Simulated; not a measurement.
# The complex V_Cl-Be_Ac in AcCl3 (P6_3/m) at charge 0

Wanted: the geometry of V_Cl-Be_Ac at charge 0 in AcCl3 (P6_3/m), and the states that it brings. We take a cell of 48 host atoms with 1 site emptied and Be put on another atom's site.

Main program and level: unnamed code; plane-wave PAW DFT, PBEsol; relaxation and single points of a defect supercell.

### Step 1. Set-up

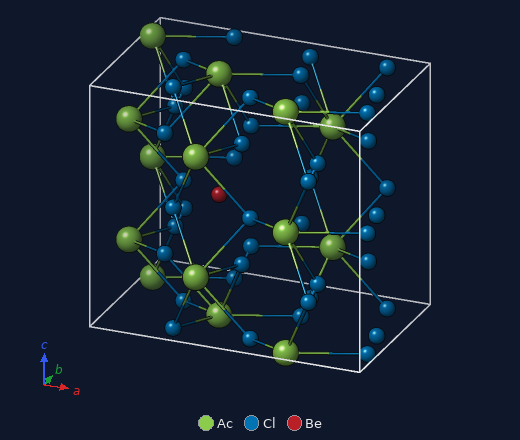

The cell as given, slightly off an axis (actinium green, chlorine blue, beryllium red). Bonds to atoms that aren't drawn are left out. Some periodic images of atoms are drawn too.

The cell holds 47 atoms: 11 Ac, 35 Cl and 1 Be. Its edges and angles: a = 13.170 Å, b = 13.170 Å, c = 8.994 Å, α = 90.0°, β = 90.0°, γ = 120.0°. It derives from AcCl3 (space group P6_3/m). Nearest the centre at fractional (0.464, 0.413, 0.625): Be29 at 1.50 Å, Cl20 at 2.86 Å, Cl44 at 2.86 Å, Cl8 at 2.91 Å, Cl32 at 2.91 Å, Ac27 at 3.80 Å, Ac3 at 3.80 Å, Cl38 at 3.81 Å.

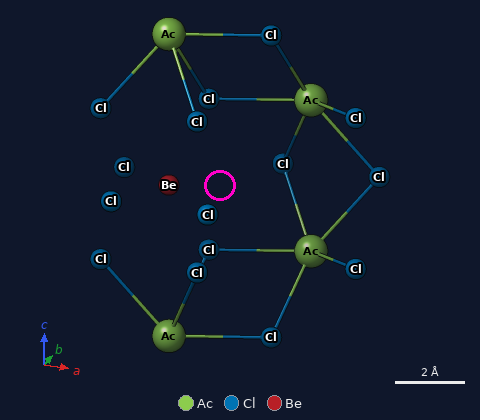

The atoms within 5 Å of the centre. A ring marks the centre wherever it is empty. Bonds to atoms that aren't drawn are left out.

Structure file:

```xyz
47
Lattice="11.4055 6.5849 0.0000 -11.4055 6.5849 0.0000 0.0000 0.0000 8.9940" Properties=species:S:1:pos:R:3 pbc="T T T"
Ac   -3.8018    2.1950    3.3728
Ac    3.8018    2.1950    3.3728
Ac    0.0000    8.7799    3.3728
Ac   -7.6036    4.3900    1.1243
Ac    0.0000    4.3900    1.1243
Ac    7.6036    4.3900    1.1243
Cl   -5.6104    4.5883    3.3728
Cl    1.9933    4.5883    3.3728
Cl   -1.8085   11.1733    3.3728
Cl   -2.9770    4.0204    1.1243
Cl    4.6267    4.0204    1.1243
Cl    0.8248   10.6054    1.1243
Cl    1.8085    1.9966    1.1243
Cl   -1.9933    8.5816    1.1243
Cl    5.6104    8.5816    1.1243
Cl   -0.8248    2.5645    3.3728
Cl   -4.6267    9.1495    3.3728
Cl    2.9770    9.1495    3.3728
Cl   -8.7721    6.0170    3.3728
Cl   -1.1684    6.0170    3.3728
Cl    6.4352    6.0170    3.3728
Cl   -6.4352    7.1529    1.1243
Cl    1.1684    7.1529    1.1243
Cl    8.7721    7.1529    1.1243
Ac   -3.8018    2.1950    7.8698
Ac    3.8018    2.1950    7.8698
Ac    0.0000    8.7799    7.8698
Ac   -7.6036    4.3900    5.6213
Be    0.0000    4.3900    5.6213
Ac    7.6036    4.3900    5.6213
Cl   -5.6104    4.5883    7.8698
Cl    1.9933    4.5883    7.8698
Cl   -1.8085   11.1733    7.8698
Cl   -2.9770    4.0204    5.6213
Cl    4.6267    4.0204    5.6213
Cl    0.8248   10.6054    5.6213
Cl    1.8085    1.9966    5.6213
Cl   -1.9933    8.5816    5.6213
Cl    5.6104    8.5816    5.6213
Cl   -0.8248    2.5645    7.8698
Cl   -4.6267    9.1495    7.8698
Cl    2.9770    9.1495    7.8698
Cl   -8.7721    6.0170    7.8698
Cl   -1.1684    6.0170    7.8698
Cl    6.4352    6.0170    7.8698
Cl   -6.4352    7.1529    5.6213
Cl    8.7721    7.1529    5.6213
```

The host's dielectric constants go in as inputs: (3.43, 3.43, 3.72) for the electrons alone, (7.27, 7.27, 9.66) with the ions, from a response run on this crystal (DFPT, PBEsol) at that run's own cell.

The cell's shortest repeat is 9.0 Å.

The run is spin-polarised, with the moment locked to 2 μB.

### Step 2. Geometry, PBEsol

Each atom starts 0.08 Å or so off its site in a random direction: a symmetric start keeps its symmetry, and would miss off-centre moves and Jahn–Teller distortions. Forces are taken at one point at (¼, ¼, ¼). The moment is locked at 2 μB to get this spin state; other moments, where tried, are runs of their own.

A first try with fixed occupations did not converge (60 cycles in all, 2.4 min). This run has a Fermi–Dirac width of 0.01 eV.

File q0_M2.relax_smeared/input.yaml:

```yaml
crystal:
  lattice:
    - [11.40546705, 6.58494953, 0.0]
    - [-11.4054671, 6.58494944, 0.0]
    - [0.0, 0.0, 4.49702315]
  atoms:
    - { symbol: Ac, position: [0.0, 0.33333333, 0.75] }
    - { symbol: Ac, position: [0.33333333, 0.0, 0.75] }
    - { symbol: Ac, position: [0.66666667, 0.66666667, 0.75] }
    - { symbol: Ac, position: [0.0, 0.66666667, 0.25] }
    - { symbol: Ac, position: [0.33333333, 0.33333333, 0.25] }
    - { symbol: Ac, position: [0.66666667, 0.0, 0.25] }
    - { symbol: Cl, position: [0.10244526, 0.59434648, 0.75] }
    - { symbol: Cl, position: [0.43577859, 0.26101315, 0.75] }
    - { symbol: Cl, position: [0.76911192, 0.92767981, 0.75] }
    - { symbol: Cl, position: [0.17476544, 0.43577859, 0.25] }
    - { symbol: Cl, position: [0.50809878, 0.10244526, 0.25] }
    - { symbol: Cl, position: [0.84143211, 0.76911192, 0.25] }
    - { symbol: Cl, position: [0.23088808, 0.07232019, 0.25] }
    - { symbol: Cl, position: [0.56422141, 0.73898685, 0.25] }
    - { symbol: Cl, position: [0.89755474, 0.40565352, 0.25] }
    - { symbol: Cl, position: [0.15856789, 0.23088808, 0.75] }
    - { symbol: Cl, position: [0.49190122, 0.89755474, 0.75] }
    - { symbol: Cl, position: [0.82523456, 0.56422141, 0.75] }
    - { symbol: Cl, position: [0.07232019, 0.84143211, 0.75] }
    - { symbol: Cl, position: [0.40565352, 0.50809878, 0.75] }
    - { symbol: Cl, position: [0.73898685, 0.17476544, 0.75] }
    - { symbol: Cl, position: [0.26101315, 0.82523456, 0.25] }
    - { symbol: Cl, position: [0.59434648, 0.49190122, 0.25] }
    - { symbol: Cl, position: [0.92767981, 0.15856789, 0.25] }
  supercell: [1, 1, 2]
  defects: [{ vacancy: 46 }, { substitution: { at: 28, symbol: Be } }]
basis:
  ecutwfc: 420
  xc_grid: 2
hamiltonian:
  xc: pbesol
kpoints:
  mp_grid: { grid: [1, 1, 1], shift: [0.25, 0.25, 0.25] }
magnetization:
  spin_polarized: true
  initial_magnetization: 2
  spin_locking: { lock_magnetization: hard }
scf:
  occupations: { method: fermi_dirac, width: 0.01 }
  max_iter: 60
output:
  forces: true
  charged_corrections:
    epsilon: [3.43, 3.43, 3.72]
    static_epsilon: [7.27, 7.27, 9.66]
    defect_position: [0.46384, 0.412617, 0.625]
relax:
  f_tol: 0.02
  max_steps: 80
  random_displacement: { amplitude: 0.08, seed: 6678 }
checkpoint:
  write: "../q0_M2.relax_smeared.run"
  compress: false
  write_wavefunctions: true
  write_every: 100000
```

On the command line:

```
dft run input.yaml --threads 4 --pin off --max-ram 7536MiB --backend cpu --events-out ev --progress --plain --runs-dir out
```

Numbers of over 12 decimals in the logs are rounded to 6 here.

Log:

```text
[... repeated set-up lines and file paths are left out, and long positions are rounded to six places ...]
Warning: basis.ecutwfc = 420 eV is below the records' recommended 590 eV, and the density's cutoff is lower with it unless basis.ecutrho_ratio is high enough to keep the records' density cutoff: compare with a run at a higher cutoff
Engine: dft, aarch64-unknown-linux-gnu
Pseudopotentials: kind: paw
Pseudopotential: Ac, paw, valence charge 21, recommended cutoff 590 eV (normal), Ac.paw
Pseudopotential: Cl, paw, valence charge 7, recommended cutoff 420 eV (normal), Cl.paw
Pseudopotential: Be, paw, valence charge 2, recommended cutoff 420 eV (normal), Be.paw
Functional definition: PBEsol
  exchange = pbesol_x
  correlation = pbesol_c
Crystal: 47 atoms, lattice volume = 1350.985 Å³
Basis set: ecut = 420 eV, 26359 PW (Γ), exchange–correlation on 200×200×144 points (8 copies of the dense FFT grid, shifted against one another)
Bands: 288, of which v1, the nominal top of the filled ones, is band 239 counted from 1 (238 counted from 0)
Symmetry: 1 space group operations
k-points: 1
Non-local potential: Ac, projectors of the file, l = 0: 3, l = 1: 3, l = 2: 3, l = 3: 3
Non-local potential: Cl, projectors of the file, l = 0: 2, l = 1: 2, l = 2: 2
Non-local potential: Be, projectors of the file, l = 0: 2, l = 1: 2, l = 2: 1
PAW form: soft (Blöchl's): semilocal exchange-correlation on the pseudo side does not see the compensation charge
PAW frozen core: Ac, regenerated for the run's functional, and the local potential with it (the file was generated under x = pbe(κ = 0.804, μ = 0.219515), c = pbe(β = 0.066725))
PAW frozen core: Cl, regenerated for the run's functional, and the local potential with it (the file was generated under x = pbe(κ = 0.804, μ = 0.219515), c = pbe(β = 0.066725))
PAW frozen core: Be, regenerated for the run's functional, and the local potential with it (the file was generated under x = pbe(κ = 0.804, μ = 0.219515), c = pbe(β = 0.066725))
PAW one-centre angular grid: Ac, 590 points (default); XC on 64 Gauss nodes
PAW one-centre angular grid: Cl, 110 points (default); XC on 64 Gauss nodes
PAW one-centre angular grid: Be, 110 points (default); XC on 64 Gauss nodes
Initial density: superposition of atomic densities (chi_scale 0.1, normalization cell, long waves kept (reshape's long-wave potential 0.43 eV rms))
Starting moments: Σ|m| = 2 μB on 47 of 47 sites
Initial wavefunctions: pseudopotential atomic-orbital guess
Functional: x = pbesol(κ = 0.804, μ = 0.123457), c = pbesol(β = 0.046)
SCF iter   1: F=—  HF=-211827.391327 eV  |F-HF|=—  |Δ(HF+E_count)|=         —  Δρ=4.12e-2 (↑4.12e-2 ↓3.89e-2)  dr2=2.72e2  dr2_m=2.30e-1  M=2.000 μB ∫|m|=2.037 μB  β_m=0.30  ethr=3.10e-3  ⟨swp⟩=15.0  Hψ=3876  notcnv=0  defer=12
preconditioner: auto → Kerker (q_TF=auto, 2.294 Å⁻¹)  [metal: Δε(μ)=0.018 eV  Ē_g=9.063 eV  σ=0.010 eV  W_gap=0.43  n_scr=258 (ndim 8)  ℏωp=18.8 eV  f_vac=0.097  D(μ)=40.82/eV (n_scr^D=282)]
spin=Collinear: Kerker preconditioning applied to the charge; magnetization (m = ρ↑ − ρ↓) channel mixes plain (no charge-response kernel on spin).
SCF iter   2: F=—  HF=-211791.032877 eV  |F-HF|=—  |Δ(HF+E_count)|=    3.64e1  Δρ=2.23e-2 (↑2.23e-2 ↓2.20e-2)  dr2=1.07e2  dr2_m=6.48e-2  M=2.000 μB ∫|m|=2.032 μB  β_m=0.50  ethr=3.10e-3  ⟨swp⟩=5.0  Hψ=1513  notcnv=0  defer=67
SCF iter   3: F=—  HF=-211769.916390 eV  |F-HF|=—  |Δ(HF+E_count)|=    2.11e1  Δρ=8.20e-3 (↑8.17e-3 ↓8.20e-3)  dr2=2.44e1  dr2_m=8.53e-3  M=2.000 μB ∫|m|=2.123 μB  β_m=0.66  ethr=3.10e-3  ⟨swp⟩=12.5  Hψ=2425  notcnv=0  defer=91
SCF iter   4: F=—  HF=-211766.066735 eV  |F-HF|=—  |Δ(HF+E_count)|=    3.85e0  Δρ=7.13e-3 (↑7.13e-3 ↓4.50e-3)  dr2=3.53e0  dr2_m=1.39e-1  M=2.000 μB ∫|m|=2.233 μB  β_m=0.83  ethr=3.10e-3  ⟨swp⟩=8.0  Hψ=1256  notcnv=0  defer=91
SCF iter   5: F=—  HF=-211766.153014 eV  |F-HF|=—  |Δ(HF+E_count)|=   8.63e-2  Δρ=2.60e-3 (↑2.60e-3 ↓2.12e-3)  dr2=1.61e0  dr2_m=9.64e-3  M=2.000 μB ∫|m|=2.097 μB  β_m=0.92  ethr=7.39e-4  ⟨swp⟩=8.5  Hψ=867  notcnv=0  defer=90
SCF iter   6: F=—  HF=-211766.000428 eV  |F-HF|=—  |Δ(HF+E_count)|=   1.53e-1  Δρ=1.27e-3 (↑1.27e-3 ↓1.11e-3)  dr2=6.34e-1  dr2_m=2.07e-3  M=2.000 μB ∫|m|=2.039 μB  β_m=0.96  ethr=3.37e-4  ⟨swp⟩=5.0  Hψ=668  notcnv=0  defer=91
SCF iter   7: F=—  HF=-211765.970263 eV  |F-HF|=—  |Δ(HF+E_count)|=         —  Δρ=7.51e-4 (↑5.83e-4 ↓7.51e-4)  dr2=1.23e-1  dr2_m=1.28e-3  M=2.000 μB ∫|m|=2.039 μB  β_m=0.96  ethr=1.33e-4  ⟨swp⟩=5.0  Hψ=857  notcnv=0  defer=94
SCF iter   8: F=—  HF=-211765.988943 eV  |F-HF|=—  |Δ(HF+E_count)|=   1.87e-2  Δρ=7.93e-4 (↑3.56e-4 ↓7.93e-4)  dr2=5.42e-2  dr2_m=1.99e-3  M=2.000 μB ∫|m|=2.034 μB  β_m=0.43  ethr=2.58e-5  ⟨swp⟩=5.0  Hψ=658  notcnv=0  defer=94
SCF iter   9: F=—  HF=-211766.001452 eV  |F-HF|=—  |Δ(HF+E_count)|=   1.25e-2  Δρ=5.63e-4 (↑2.51e-4 ↓5.63e-4)  dr2=3.16e-2  dr2_m=9.90e-4  M=2.000 μB ∫|m|=2.034 μB  β_m=0.99  ethr=1.13e-5  ⟨swp⟩=5.5  Hψ=673  notcnv=0  defer=93
SCF iter  10: F=—  HF=-211766.006262 eV  |F-HF|=—  |Δ(HF+E_count)|=   4.81e-3  Δρ=4.75e-4 (↑1.55e-4 ↓4.75e-4)  dr2=9.02e-3  dr2_m=7.25e-4  M=2.000 μB ∫|m|=2.033 μB  β_m=0.99  ethr=6.61e-6  ⟨swp⟩=5.5  Hψ=932  notcnv=0  defer=92
SCF iter  11: F=—  HF=-211766.009772 eV  |F-HF|=—  |Δ(HF+E_count)|=   3.51e-3  Δρ=2.20e-4 (↑9.37e-5 ↓2.20e-4)  dr2=3.63e-3  dr2_m=1.74e-4  M=2.000 μB ∫|m|=2.031 μB  β_m=1.00  ethr=1.89e-6  ⟨swp⟩=5.5  Hψ=841  notcnv=0  defer=91
SCF iter  12: F=—  HF=-211766.010096 eV  |F-HF|=—  |Δ(HF+E_count)|=   3.23e-4  Δρ=5.71e-5 (↑5.58e-5 ↓5.71e-5)  dr2=1.23e-3  dr2_m=5.94e-6  M=2.000 μB ∫|m|=2.031 μB  β_m=1.00  ethr=7.59e-7  ⟨swp⟩=5.0  Hψ=811  notcnv=0  defer=90
SCF iter  13: F=—  HF=-211766.010278 eV  |F-HF|=—  |Δ(HF+E_count)|=   1.82e-4  Δρ=6.84e-5 (↑2.84e-5 ↓6.84e-5)  dr2=4.13e-4  dr2_m=1.51e-5  M=2.000 μB ∫|m|=2.031 μB  β_m=1.00  ethr=2.57e-7  ⟨swp⟩=5.0  Hψ=802  notcnv=0  defer=90
SCF iter  14: F=—  HF=-211766.010362 eV  |F-HF|=—  |Δ(HF+E_count)|=   8.40e-5  Δρ=2.87e-5 (↑2.17e-5 ↓2.87e-5)  dr2=1.63e-4  dr2_m=1.85e-6  M=2.000 μB ∫|m|=2.031 μB  β_m=1.00  ethr=8.63e-8  ⟨swp⟩=5.0  Hψ=832  notcnv=0  defer=90
SCF iter  15: F=—  HF=-211766.010378 eV  |F-HF|=—  |Δ(HF+E_count)|=   1.65e-5  Δρ=3.74e-5 (↑1.29e-5 ↓3.74e-5)  dr2=5.49e-5  dr2_m=4.38e-6  M=2.000 μB ∫|m|=2.031 μB  β_m=1.00  ethr=3.42e-8  ⟨swp⟩=4.0  Hψ=767  notcnv=0  defer=90
SCF iter  16: F=—  HF=-211766.010402 eV  |F-HF|=—  |Δ(HF+E_count)|=   2.34e-5  Δρ=2.13e-5 (↑8.34e-6 ↓2.13e-5)  dr2=2.64e-5  dr2_m=1.46e-6  M=2.000 μB ∫|m|=2.031 μB  β_m=1.00  ethr=1.15e-8  ⟨swp⟩=3.5  Hψ=1015  notcnv=0  defer=88
[...]
relax step   9: F+E_penalty+E_count = -211768.25921243 eV  Δ(F+E_penalty+E_count) = -7.729e-2 eV  max|allowed force component| = 2.247e-1 eV/Å  Δτ_max = 0.1931 Å  (8 SCF iters, dr2 threshold 2.47e-5 eV, accepted)
relax step  10: F+E_penalty+E_count = -211768.32385142 eV  Δ(F+E_penalty+E_count) = -6.464e-2 eV  max|allowed force component| = 2.206e-1 eV/Å  Δτ_max = 0.1967 Å  (8 SCF iters, dr2 threshold 2.36e-5 eV, accepted)
relax step  11: F+E_penalty+E_count = -211768.35840381 eV  Δ(F+E_penalty+E_count) = -3.455e-2 eV  max|allowed force component| = 2.033e-1 eV/Å  Δτ_max = 0.0617 Å  (10 SCF iters, dr2 threshold 2.27e-5 eV, accepted)
relax step  12: F+E_penalty+E_count = -211768.42476150 eV  Δ(F+E_penalty+E_count) = -6.636e-2 eV  max|allowed force component| = 2.485e-1 eV/Å  Δτ_max = 0.1540 Å  (12 SCF iters, dr2 threshold 3.51e-5 eV, accepted)
relax step  13: F+E_penalty+E_count = -211768.47202400 eV  Δ(F+E_penalty+E_count) = -4.726e-2 eV  max|allowed force component| = 1.990e-1 eV/Å  Δτ_max = 0.1946 Å  (9 SCF iters, dr2 threshold 5.25e-5 eV, accepted)
relax step  14: F+E_penalty+E_count = -211768.43987670 eV  Δ(F+E_penalty+E_count) = +3.215e-2 eV  max|allowed force component| = 7.744e-1 eV/Å  Δτ_max = 0.1952 Å  (9 SCF iters, dr2 threshold 2.54e-5 eV, rejected (line search))
relax step  15: F+E_penalty+E_count = -211768.53420024 eV  Δ(F+E_penalty+E_count) = -6.218e-2 eV  max|allowed force component| = 1.044e-1 eV/Å  Δτ_max = 0.0952 Å  (13 SCF iters, accepted)
relax step  16: F+E_penalty+E_count = -211768.55382221 eV  Δ(F+E_penalty+E_count) = -1.962e-2 eV  max|allowed force component| = 9.564e-2 eV/Å  Δτ_max = 0.1000 Å  (12 SCF iters, dr2 threshold 3.00e-6 eV, accepted)
relax step  17: F+E_penalty+E_count = -211768.56102699 eV  Δ(F+E_penalty+E_count) = -7.205e-3 eV  max|allowed force component| = 7.551e-2 eV/Å  Δτ_max = 0.0681 Å  (8 SCF iters, dr2 threshold 2.52e-6 eV, accepted)
relax step  18: F+E_penalty+E_count = -211768.56241155 eV  Δ(F+E_penalty+E_count) = -1.385e-3 eV  max|allowed force component| = 6.474e-2 eV/Å  Δτ_max = 0.1243 Å  (9 SCF iters, dr2 threshold 3.55e-6 eV, accepted)
relax step  19: F+E_penalty+E_count = -211768.56633990 eV  Δ(F+E_penalty+E_count) = -3.928e-3 eV  max|allowed force component| = 2.027e-2 eV/Å  Δτ_max = 0.0241 Å  (7 SCF iters, dr2 threshold 2.61e-6 eV, accepted)
relax step  20: F+E_penalty+E_count = -211768.56780014 eV  Δ(F+E_penalty+E_count) = -1.460e-3 eV  max|allowed force component| = 2.307e-2 eV/Å  Δτ_max = 0.0432 Å  (10 SCF iters, accepted)
relax step  21: F+E_penalty+E_count = -211768.56922956 eV  Δ(F+E_penalty+E_count) = -1.429e-3 eV  max|allowed force component| = 2.470e-2 eV/Å  Δτ_max = 0.0591 Å  (10 SCF iters, accepted)
relax step  22: F+E_penalty+E_count = -211768.56973555 eV  Δ(F+E_penalty+E_count) = -5.060e-4 eV  max|allowed force component| = 1.191e-2 eV/Å  Δτ_max = 0.0311 Å  (9 SCF iters, dr2 threshold 6.10e-7 eV, accepted)
iter 1 solved again at ethr=1.00e-12 eV; its pass at ethr=3.10e-3 eV (dr2=1.08e-10 eV) is discarded
SCF iter   1: F=—  HF=-211768.569736 eV  |F-HF|=—  |Δ(HF+E_count)|=         —  Δρ=4.58e-8 (↑4.18e-8 ↓4.58e-8)  dr2=1.06e-10  dr2_m=3.57e-12  M=2.000 μB ∫|m|=2.079 μB  β_m=0.65  ethr=1.00e-12  ⟨swp⟩=2.0  Hψ=2065  notcnv=0  defer=82
SCF iter   2: F=-211768.569736 eV  HF=-211768.569736 eV  |F-HF|=6.98e-10  |Δ(HF+E_count)|=   2.12e-9  Δρ=6.95e-8 (↑1.82e-8 ↓6.95e-8)  dr2=1.65e-10  dr2_m=1.29e-11  M=2.000 μB ∫|m|=2.079 μB  ethr=1.00e-12  ⟨swp⟩=1.0  Hψ=1160  notcnv=0
SCF 23 converged in 2 iterations: F = -211768.569736 eV  dr2 = 1.65e-10
relax step  23: F+E_penalty+E_count = -211768.56973555 eV  Δ(F+E_penalty+E_count) = -8.731e-11 eV  max|allowed force component| = 1.191e-2 eV/Å  Δτ_max = 0.0000 Å  (2 SCF iters, accepted)
NSCF: frozen V_eff on 1 k-points
the band table was solved once a step of the walk had ended and its energy, with any forces and stress, was formed, with the checks that follow a solve (2828 applications of the Hamiltonian). They found nothing against the state; [...]
SCF converged after 2 iterations
Magnetization: 2.0000 μB (240.0000 up, 238.0000 down)
Absolute magnetization: 2.0775 μB (∫|ρ↑−ρ↓|, with the PAW one-centre terms)
Spin contamination: 0.0021 ħ² per cell (⟨S²⟩ above its minimum at these occupations)
Per-site moments (μB) at R_I (Å): [(0.000722865, 1.182907), (-0.00122219, 1.204863), (0.076251, 1.195031), [... 44 left out ...]
Free energy (F): -211768.569736 eV
Harris-Foulkes:  -211768.569736 eV  (|F-HF|=6.98e-10)
Internal energy: -211768.568217 eV  (E = F + TS)
E sigma→0 (E₀):  -211768.568976 eV
Entropy (-TS):   -0.001519 eV (-0.032 meV/atom)
Fermi energy:    6.566158 (↑ 8.961449, ↓ 4.358535) eV
--- Per-component energies (eV) ---
  E_band       = -8625.750467
  E_kinetic    = 10029.337423
  E_local      = -57620.125372  (includes V_loc(G=0)·N_el)
  E_nonlocal   = 8000.619960
  E_hartree    = 21209.141078
  E_xc         = -10488.881518
  E_vxc        = -6741.873986  (∫ρ·V_xc dr)
  E_paw        = -148785.292097  (= ΣΔE_a)
  E_vpaw       = -4712.802246  (= ΣTr[D̂ρ^β])
  E_aug_tail   = 0.811468  (compensation charges beyond the density's cutoff)
  E_ewald      = -34119.549710
  E_core_change = 5.370553  (= ΣΔE_core)
  E_smearing   = -0.001519  (= −TS)
  E_closure    = -0.000000  (closes the sum)
  Σ components = -211768.569736   (vs F -211768.569736, Δ=0.00e0)
--- Forces (eV/Å), atoms counted from 1 ---
  atom   1  Ac     0.00071578     0.00052783    -0.00523535
  atom   2  Ac    -0.00471502    -0.00076144    -0.00370447
  atom   3  Ac    -0.00004356    -0.00673959     0.00344980
  [... 4 atoms left out ...]
  atom   8  Cl    -0.00176625     0.00215203    -0.00360301
  [... 11 atoms left out ...]
  atom  20  Cl     0.00719198     0.00369160    -0.00222527
  [... 6 atoms left out ...]
  atom  27  Ac     0.00093771     0.00526069     0.00330058
  [... 1 atom left out ...]
  atom  29  Be     0.00334908     0.01046628     0.01191150
  [... 2 atoms left out ...]
  atom  32  Cl     0.00745284     0.00110176    -0.00700844
  [... 1 atom left out ...]
  atom  34  Cl    -0.00609678    -0.00387465    -0.00179629
  [... 2 atoms left out ...]
  atom  37  Cl     0.00007981     0.00056452     0.00932240
  atom  38  Cl    -0.00096372    -0.00232942    -0.00002819
  [... 5 atoms left out ...]
  atom  44  Cl     0.00339535    -0.01013245    -0.00883086
  [... 3 atoms left out ...]
  max |Σ_I F_I| component: 3.02e-6 eV/Å
--- Band table (eV) ---
  k-point 0 ↑: bands = ["-67.8090", "-67.8066", "-67.7988", "-67.7902", [... 280 left out ...] "11.1818", "11.2369", "11.2796", "11.3009"]
  k-point 0 ↓: bands = ["-67.8088", "-67.8064", "-67.7986", "-67.7900", [... 280 left out ...] "11.2226", "11.2745", "11.3076", "11.3224"]
--- Relaxed structure (23 steps of the walk, 22 accepted, 0 SCFs on fresh bases) ---
  F+E_penalty+E_count = -211768.56973555 eV   max|allowed force component| = 1.191e-2 eV/Å
  atoms:
    - { symbol: Ac, position: [0.001477, 0.328039, 0.366610] }
    - { symbol: Ac, position: [0.334288, -0.001254, 0.373766] }
    - { symbol: Ac, position: [0.665637, 0.664200, 0.377787] }
    [... 4 atoms left out ...]
    - { symbol: Cl, position: [0.443013, 0.253897, 0.370076] }
    [... 11 atoms left out ...]
    - { symbol: Cl, position: [0.414999, 0.503183, 0.377934] }
    [... 6 atoms left out ...]
    - { symbol: Ac, position: [0.675848, 0.672425, 0.862651] }
    [... 1 atom left out ...]
    - { symbol: Be, position: [0.263682, 0.392458, 0.759939] }
    [... 2 atoms left out ...]
    - { symbol: Cl, position: [0.430707, 0.253588, 0.878656] }
    [... 1 atom left out ...]
    - { symbol: Cl, position: [0.185841, 0.451199, 0.635420] }
    [... 2 atoms left out ...]
    - { symbol: Cl, position: [0.243462, 0.077362, 0.626487] }
    - { symbol: Cl, position: [0.564139, 0.739759, 0.623645] }
    [... 5 atoms left out ...]
    - { symbol: Cl, position: [0.405285, 0.499601, 0.861781] }
    [... 3 atoms left out ...]
```

Wall time 19 min (4 threads of Arm Neoverse V2, shared host); peak memory 5.1 GiB.

[end of part 1 of 2]

[Logs are printed without paths, hosts, clocks, repeated set-up lines and the standing remarks that a program may print on its own settings, such as how far it seeks lower states.]

[Hosts, paths, dates, database ids (printed as entryN), source tags and the programs' standing remarks are cut or masked in the printed files.]

[A defect's name tells the site on which it was built; relaxed atoms can leave that site.]

[For some hosts the program warned that the k-mesh of the response run may be too coarse for force constants and the static dielectric constant; such warnings are not shown here.]
